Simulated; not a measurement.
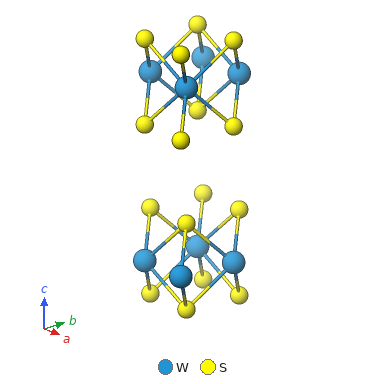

System: WS₂, space group P-3m1 (No. 164). The picture shows the slab (repeated in the plane, vacuum cut away).

Starting cell:
```xyz
6
Lattice="3.1832 0.0000 0.0000 -1.5916 2.7567 0.0000 0.0000 0.0000 23.6688" Properties=species:S:1:pos:R:3 pbc="T T T"
W     1.5916    0.9189    8.5842
W     0.0000    1.8378   15.0845
S     1.5916    0.9189   16.6435
S     0.0000    1.8378   10.1434
S     1.5916    0.9189   13.5253
S     0.0000    1.8378    7.0253
```

How it was computed, with an electronic-structure code: Born effective charges by linear response at the zone centre, in units of the proton charge, Cartesian axes of the given cell; plane-wave DFT, no spin polarisation. Level: PBE.

```
         setting                                        value
          k mesh                                        8×8×2
     occupations                                        fixed
      potentials                                   built-in PAW
     wave cutoff                                       420 eV
  density cutoff                                      1680 eV
program settings  xc grid level 2, xc grid task dfpt_response
```

Predict the mean Born effective charge of each atom. The cases: W 1; W 2; S 1; S 2; S 3; S 4.

W 1 and W 2 share the largest size, 0.39 e, and the charges add up to 0.00 e. W 1 and W 2 are equally anisotropic; for W 1: its diagonal components run from −0.53 to −0.11 e.

| atom | mean Born effective charge (e) | Born charge xx (e) | Born charge zz (e) |
| --- | --- | --- | --- |
| W 1 | −0.389 | −0.530 | −0.106 |
| W 2 | −0.389 | −0.530 | −0.106 |
| S 1 | 0.195 | 0.269 | 0.047 |
| S 2 | 0.193 | 0.260 | 0.059 |
| S 3 | 0.193 | 0.260 | 0.059 |
| S 4 | 0.195 | 0.269 | 0.047 |

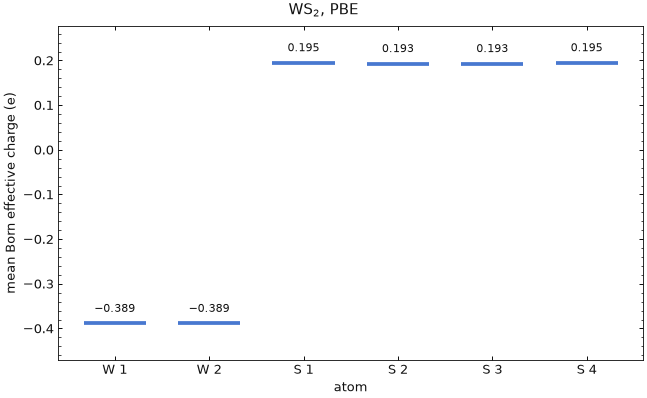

Limits of the calculation: spin-orbit coupling left out, heavy elements.
